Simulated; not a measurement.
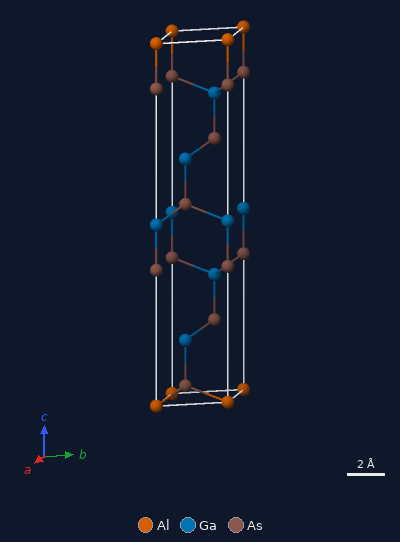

The structure (ball-and-stick view of the cell of the calculation, seen slightly off an axis). An atom can appear more than once, as a periodic image.

AlGa5As6: single-point calculation

AlGa5As6 (P3m1, 12 atoms in the cell), computed with DFT, PBE, plane waves, PAW, no spin polarisation.

The structure was made by a generator, so it may or may not be a known phase.

Input:
```yaml
crystal:
  lattice:
    - [4.0601482146, 0.0, 0.0]
    - [-2.0300741073, 3.516191497, 0.0]
    - [0.0, 0.0, 19.8904800034]
  atoms:
    - { symbol: Al, position: [0.0, 0.0, 0.0002007959] }
    - { symbol: Ga, position: [0.3333333333, 0.6666666667, 0.8333691044] }
    - { symbol: Ga, position: [0.6666666667, 0.3333333333, 0.6667886647] }
    - { symbol: Ga, position: [0.0, 0.0, 0.5000176415] }
    - { symbol: Ga, position: [0.3333333333, 0.6666666667, 0.3332359899] }
    - { symbol: Ga, position: [0.6666666667, 0.3333333333, 0.1664142926] }
    - { symbol: As, position: [0.0, 0.0, 0.8754084942] }
    - { symbol: As, position: [0.3333333333, 0.6666666667, 0.7084649253] }
    - { symbol: As, position: [0.6666666667, 0.3333333333, 0.5417565607] }
    - { symbol: As, position: [0.0, 0.0, 0.3749821869] }
    - { symbol: As, position: [0.3333333333, 0.6666666667, 0.2082375857] }
    - { symbol: As, position: [0.6666666667, 0.3333333333, 0.0411237582] }
basis:
  ecutwfc: 420
kpoints:
  mp_grid: { grid: [12, 12, 2] }
hamiltonian:
  xc: pbe
scf:
  occupations: { method: gaussian, width: 0.02 }
  mixing: { algorithm: broyden, beta: 0.5 }
  algorithm: direct_min
output:
  forces: true
  eigenvalues: true
  stress: true
```

Run on 4 threads of Intel Xeon @ 2.50GHz (Skylake/Cascade Lake), 189 GiB of memory available, shared host.

Launch command:
```bash
dft run input.yaml --threads 4 --pin off --max-ram 8192MiB --backend cpu --events-out ev --progress --plain --runs-dir out
```

Log:
```
Engine: dft, x86_64-unknown-linux-gnu
Pseudopotentials: kind: paw
Pseudopotential: Al, paw, valence charge 3, recommended cutoff 420 eV (normal), Al.paw
Pseudopotential: Ga, paw, valence charge 13, recommended cutoff 420 eV (normal), Ga.paw
Pseudopotential: As, paw, valence charge 15, recommended cutoff 420 eV (normal), As.paw
Functional definition: PBE
  parameter kappa = 0.804
  parameter beta = 0.06672455060314922
  exchange = pbe_x(kappa = kappa, mu = beta*pi^2/3)
  correlation = pbe_c(beta = beta)
Crystal: 12 atoms, lattice volume = 283.962 Å³
Basis set: ecut = 420 eV, 5539 PW (Γ), exchange–correlation on 60×60×270 points (8 copies of the dense FFT grid, shifted against one another)
Bands: 95, of which v1, the nominal top of the filled ones, is band 79 counted from 1 (78 counted from 0)
Symmetry: 6 space group operations
Space group: P3m1 (ITA 156), of the structure as read, at distance tolerance 6.6e-5 Å
k-points: 38 of 288 (time reversal used)
Non-local potential: Al, projectors of the file, l = 0: 2, l = 1: 2, l = 2: 1
Non-local potential: Ga, projectors of the file, l = 0: 2, l = 1: 2, l = 2: 3, l = 3: 1
Non-local potential: As, projectors of the file, l = 0: 2, l = 1: 2, l = 2: 3, l = 3: 1
PAW form: soft (Blöchl's): semilocal exchange-correlation on the pseudo side does not see the compensation charge
PAW one-centre angular grid: Al, 110 points (default); XC on 64 Gauss nodes
PAW one-centre angular grid: Ga, 590 points (default); XC on 64 Gauss nodes
PAW one-centre angular grid: As, 590 points (default); XC on 64 Gauss nodes
Initial density: superposition of atomic densities (neutral atoms: chi_scale 0, normalization atom), corrected by the library's trained network
Initial wavefunctions: pseudopotential atomic-orbital guess
Functional: x = pbe(κ = 0.804, μ = 0.2195149727645171), c = pbe(β = 0.06672455060314922)
SCF iter   1: F=—  HF=-48593.909555 eV  |F-HF|=—  |Δ(HF+E_count)|=         —  Δρ=1.84e-3  dr2=2.10e-2  ethr=1.77e-3  ⟨swp⟩=7.4  Hψ=14189  notcnv=0
preconditioner: auto → Resta (q_TF=auto, 2.474 Å⁻¹)  ε∞=3.5  [insulator: Δε(μ)=0.322 eV  Ē_g=13.761 eV  σ=0.020 eV  W_gap=1.00  n_scr=80 (ndim 8)  ℏωp=21.8 eV  f_vac=0.085  D(μ)=0.00/eV (n_scr^D=0)  ε∞_Penn≈3.5]
SCF iter   2: F=—  HF=-48593.910293 eV  |F-HF|=—  |Δ(HF+E_count)|=   7.38e-4  Δρ=1.02e-3  dr2=8.55e-3  ethr=1.33e-5  ⟨swp⟩=6.0  Hψ=10293  notcnv=0  defer=20
SCF iter   3: F=—  HF=-48593.907657 eV  |F-HF|=—  |Δ(HF+E_count)|=   2.64e-3  Δρ=2.13e-4  dr2=1.01e-3  ethr=5.41e-6  ⟨swp⟩=5.2  Hψ=8116  notcnv=0  defer=32
iter 4 solved again at ethr=4.28e-8 eV; its pass at ethr=6.41e-7 eV (dr2=6.77e-5 eV) is discarded
SCF iter   4: F=—  HF=-48593.907509 eV  |F-HF|=—  |Δ(HF+E_count)|=   1.48e-4  Δρ=5.98e-5  dr2=6.97e-5  ethr=4.28e-8  ⟨swp⟩=4.3  Hψ=17724  notcnv=0  defer=8
SCF iter   5: F=—  HF=-48593.907494 eV  |F-HF|=—  |Δ(HF+E_count)|=   1.52e-5  Δρ=3.07e-5  dr2=6.33e-6  ethr=4.28e-8  ⟨swp⟩=3.2  Hψ=7561  notcnv=0  defer=5
SCF iter   6: F=—  HF=-48593.907491 eV  |F-HF|=—  |Δ(HF+E_count)|=   3.00e-6  Δρ=8.38e-6  dr2=2.84e-6  ethr=4.01e-9  ⟨swp⟩=4.1  Hψ=8242  notcnv=0  defer=3
SCF iter   7: F=—  HF=-48593.907491 eV  |F-HF|=—  |Δ(HF+E_count)|=   3.29e-7  Δρ=2.25e-6  dr2=5.95e-8  ethr=1.80e-9  ⟨swp⟩=2.2  Hψ=6628  notcnv=0  defer=4
SCF iter   8: F=-48593.907491 eV  HF=-48593.907491 eV  |F-HF|=2.66e-9  |Δ(HF+E_count)|=   4.05e-9  Δρ=4.87e-7  dr2=7.07e-10  ethr=3.77e-11  ⟨swp⟩=4.1  Hψ=9358  notcnv=0  defer=3
SCF 1 converged in 8 iterations: F = -48593.907491 eV  dr2 = 7.07e-10
  Residual-converged pass: ⟨swp⟩=3.0  Hψ=6847  notcnv=0  max |occ|·‖R‖ = 6.5e-6 eV (tolerance 6.7e-6 eV)  dr2=7.88e-10  dr2_onsite=2.46e-9  max |Δocc| = 8.0e-37
  greatest PAW one-centre occupation: 0.999 electrons in one spin orbital (limit 2), on the As atom at site 9 (counted from 0), in its partial waves of l = 2
```

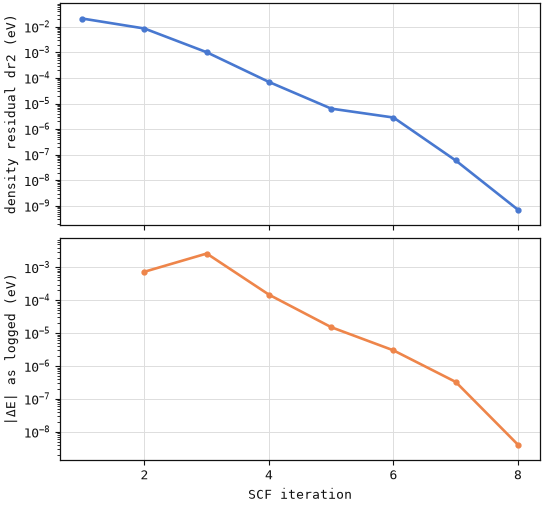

Convergence of the self-consistent field: density residual dr2 and size of the energy change against the SCF iteration. The residual falls at every step.

```
SCF converged after 8 iterations
Stability not checked: this state was not tested for a lower state beside it, because a direct minimisation reached the state, and no test of it is asked (direct_minimisation; see scf.lower_state_search)
Free energy (F): -48593.907491 eV
Harris-Foulkes:  -48593.907491 eV  (|F-HF|=2.66e-9)
Internal energy: -48593.907491 eV  (E = F + TS)
E sigma→0 (E₀):  -48593.907491 eV
Fermi energy:    7.480099 eV
--- Per-component energies (eV) ---
  E_band       = -1918.650557
  E_kinetic    = 1216.707747
  E_local      = -23770.277909  (includes V_loc(G=0)·N_el)
  E_nonlocal   = -1888.771315
  E_hartree    = 11993.294883
  E_xc         = -857.784916
  E_vxc        = -790.956377  (∫ρ·V_xc dr)
  E_paw        = -21425.245939  (= ΣΔE_a)
  E_vpaw       = -671.940968  (= ΣTr[D̂ρ^β])
  E_aug_tail   = -0.000549  (compensation charges beyond the density's cutoff)
  E_ewald      = -13861.829492
  E_smearing   = -0.000000  (= −TS)
  E_closure    = -0.000000  (closes the sum)
  Σ components = -48593.907491   (vs F -48593.907491, Δ=0.00e0)
--- Forces (eV/Å), atoms counted from 1 ---
  atom   1  Al     0.00000000     0.00000000     0.00516087
  atom   2  Ga     0.00000000     0.00000000     0.00544818
  atom   3  Ga     0.00000000     0.00000000     0.00365112
  atom   4  Ga     0.00000000     0.00000000     0.00370809
  atom   5  Ga     0.00000000     0.00000000     0.00402569
  atom   6  Ga     0.00000000     0.00000000     0.00301754
  atom   7  As     0.00000000     0.00000000    -0.00390719
  atom   8  As     0.00000000     0.00000000    -0.00338012
  atom   9  As     0.00000000     0.00000000    -0.00383557
  atom  10  As     0.00000000     0.00000000    -0.00407550
  atom  11  As     0.00000000     0.00000000    -0.00451124
  atom  12  As     0.00000000     0.00000000    -0.00530568
  max |Σ_I F_I| component: 3.82e-6 eV/Å
--- Stress (GPa, compression-positive) ---
        0.024087       0.000000       0.000000
        0.000000       0.024087       0.000000
        0.000000       0.000000       0.028635
  P = ⅓ Tr σ = 0.0256 GPa (0.256 kbar)
--- Band table (eV; the first three rows and the last of 38) ---
  k-point 0: bands = ["-27.7327", "-27.7327", "-27.7326", "-27.7310", "-27.7308", "-27.7308", "-27.7281", "-27.7280", "-27.7280", "-27.7267", "-27.7267", "-27.7266", "-27.7247", "-27.7247", "-27.7229", "-27.7229", "-27.7200", "-27.7200", "-27.7187", "-27.7187", "-27.6568", "-27.6568", "-27.6343", "-27.6337", "-27.6337", "-27.5314", "-27.5199", "-27.5199", "-27.5019", "-27.5019", "-7.4103", "-7.4009", "-7.3851", "-7.3667", "-7.3531", "-7.3531", "-7.3504", "-7.3429", "-7.3429", "-7.3394", "-7.3394", "-7.3337", "-7.3337", "-7.3288", "-7.3288", "-7.2936", "-7.2936", "-7.2802", "-7.2802", "-7.2781", "-7.2781", "-7.2754", "-7.2754", "-7.2735", "-7.2735", "-5.0038", "-4.7456", "-4.6439", "-3.9869", "-3.9046", "-3.4086", "1.0528", "2.1114", "2.3170", "4.5905", "4.8104", "6.2342", "6.2342", "6.4173", "6.4173", "6.4976", "6.4976", "6.9003", "6.9003", "7.0092", "7.0092", "7.2819", "7.3107", "7.3107", "7.6487", "8.2861", "8.4511", "8.5878", "8.7999", "9.2987", "11.0945", "11.0968", "11.0968", "11.5646", "11.5646", "11.6216", "11.6216", "11.8111", "11.8433", "11.8433"]
  k-point 1: bands = ["-27.7327", "-27.7327", "-27.7326", "-27.7310", "-27.7308", "-27.7308", "-27.7281", "-27.7280", "-27.7280", "-27.7267", "-27.7267", "-27.7266", "-27.7247", "-27.7247", "-27.7229", "-27.7229", "-27.7200", "-27.7200", "-27.7187", "-27.7187", "-27.6568", "-27.6568", "-27.6343", "-27.6337", "-27.6337", "-27.5314", "-27.5199", "-27.5199", "-27.5019", "-27.5019", "-7.4104", "-7.4007", "-7.3854", "-7.3665", "-7.3531", "-7.3531", "-7.3505", "-7.3429", "-7.3429", "-7.3394", "-7.3394", "-7.3337", "-7.3337", "-7.3288", "-7.3288", "-7.2936", "-7.2936", "-7.2802", "-7.2802", "-7.2781", "-7.2781", "-7.2754", "-7.2754", "-7.2735", "-7.2735", "-4.9654", "-4.8782", "-4.4026", "-4.3061", "-3.5983", "-3.5449", "1.2868", "1.4652", "3.2587", "3.4739", "5.9982", "6.2180", "6.2511", "6.2511", "6.3447", "6.3447", "6.6355", "6.6355", "6.7321", "6.7321", "7.1486", "7.1486", "7.2567", "7.2567", "8.2955", "8.3264", "8.4529", "8.5700", "8.6679", "9.2579", "11.1631", "11.2312", "11.2312", "11.2693", "11.2693", "11.2697", "11.7862", "11.7862", "11.9154", "11.9154"]
  k-point 2: bands = ["-27.7327", "-27.7326", "-27.7325", "-27.7310", "-27.7308", "-27.7308", "-27.7281", "-27.7280", "-27.7279", "-27.7267", "-27.7266", "-27.7266", "-27.7247", "-27.7247", "-27.7230", "-27.7229", "-27.7201", "-27.7200", "-27.7187", "-27.7187", "-27.6568", "-27.6567", "-27.6343", "-27.6338", "-27.6337", "-27.5314", "-27.5199", "-27.5199", "-27.5019", "-27.5018", "-7.4118", "-7.4026", "-7.3874", "-7.3698", "-7.3567", "-7.3515", "-7.3512", "-7.3431", "-7.3414", "-7.3378", "-7.3378", "-7.3323", "-7.3320", "-7.3277", "-7.3269", "-7.2944", "-7.2936", "-7.2813", "-7.2803", "-7.2791", "-7.2782", "-7.2761", "-7.2753", "-7.2739", "-7.2729", "-4.9367", "-4.6806", "-4.5817", "-3.9296", "-3.8502", "-3.3598", "1.0833", "2.1096", "2.3209", "4.4478", "4.6662", "5.6659", "5.7476", "6.0571", "6.1130", "6.1969", "6.2083", "6.3618", "6.5166", "6.6272", "6.6964", "7.0601", "7.1808", "7.1947", "8.5292", "8.8873", "9.0381", "9.1286", "9.3032", "9.7491", "10.8419", "11.0401", "11.3047", "11.3072", "11.3694", "11.4716", "11.5922", "11.7569", "11.9510", "12.0343"]
  k-point 37: bands = ["-27.7325", "-27.7323", "-27.7320", "-27.7306", "-27.7304", "-27.7303", "-27.7277", "-27.7275", "-27.7275", "-27.7264", "-27.7263", "-27.7259", "-27.7247", "-27.7246", "-27.7229", "-27.7228", "-27.7200", "-27.7199", "-27.7186", "-27.7186", "-27.6563", "-27.6561", "-27.6340", "-27.6339", "-27.6337", "-27.5307", "-27.5202", "-27.5200", "-27.5014", "-27.5012", "-7.4373", "-7.4256", "-7.4241", "-7.4233", "-7.4035", "-7.3538", "-7.3345", "-7.3224", "-7.3217", "-7.3195", "-7.3185", "-7.3167", "-7.3145", "-7.3117", "-7.3112", "-7.2969", "-7.2958", "-7.2861", "-7.2842", "-7.2834", "-7.2822", "-7.2792", "-7.2747", "-7.2743", "-7.2727", "-3.0363", "-2.9204", "-2.9172", "-2.9155", "-2.9149", "-2.8803", "1.0671", "1.0813", "1.0839", "1.0842", "1.0887", "1.9810", "3.7126", "3.7467", "3.7617", "3.7626", "3.7627", "3.7966", "5.2760", "5.2909", "5.2911", "5.2997", "5.3083", "5.3122", "9.8404", "9.9308", "10.0397", "10.0472", "10.0482", "10.3325", "12.4369", "12.5669", "12.5774", "12.6214", "12.6319", "12.9401", "13.4121", "13.4393", "13.5097", "13.5290"]
```

Results in brief:

| quantity | value |
| --- | --- |
| outcome | converged |
| space group (tolerance 0.01 Å) | P3m1 (156) |
| electrons treated | 158 |
| free energy | −48593.9075 eV |
| Fermi energy | 7.480 eV |
| gap on the k-point mesh | 0.34 eV |
| pressure | 0.03 GPa |
| largest force (length of the vector) | 0.005 eV/Å |
| wall time | 3.1 min (CPU time 12 min) |
| peak memory | 2.6 GiB |

Notes:

Settings chosen away from the usual ones: scf.mixing.algorithm set to broyden; scf.mixing.beta set to 0.5; scf.algorithm set to direct_min.
